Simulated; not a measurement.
# Bands of La₂O₃ along high-symmetry lines

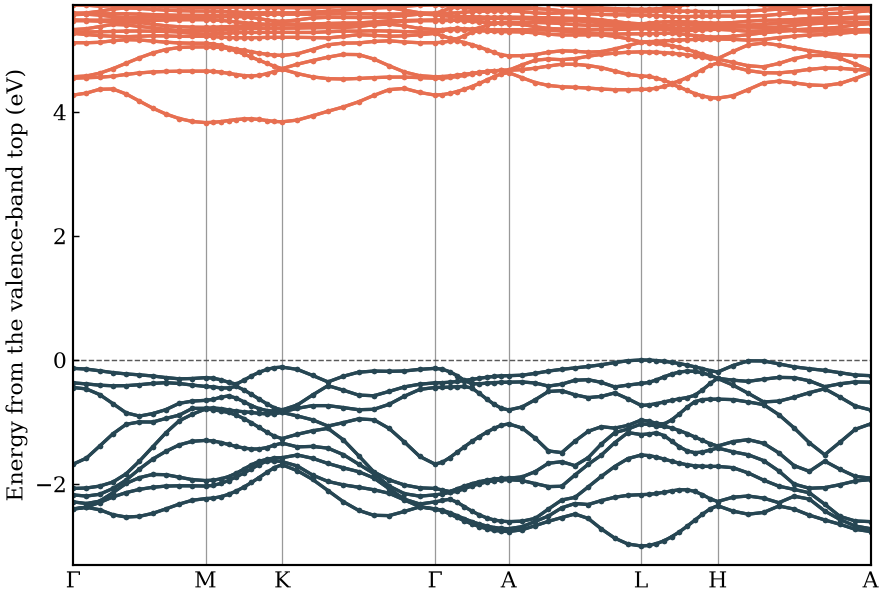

La₂O₃ in the trigonal space group P3̄m1; a = 3.931 Å and c = 6.112 Å. The plot shows bands computed with PBE and spin–orbit coupling (a plane-wave cutoff of 420 eV and 6 × 6 × 4 k-points). Dots are the computed points. Zero is the top of the valence band.

Along this path the valence-band top lies at L and the conduction-band bottom at M. The gap between them is 3.83 eV and indirect; the smallest vertical gap is 3.96 eV, at K. Another maximum, between H and A (about 20 % of the way from H), lies only 14 meV lower. Another minimum, at K, lies only 13 meV higher. The top valence bands (9 of them) reach down to −3.0 eV. Gaps from PBE tend to fall short of measured ones, often by a third or more.

Measured cost: 2.9 min on 4 threads of Arm Neoverse N1, shared host (SCF, bands and DOS, PBE, spin-orbit, La2O3, 5 atoms, k-mesh 6×6×4, cutoff 420 eV, dense mesh 12×12×8).
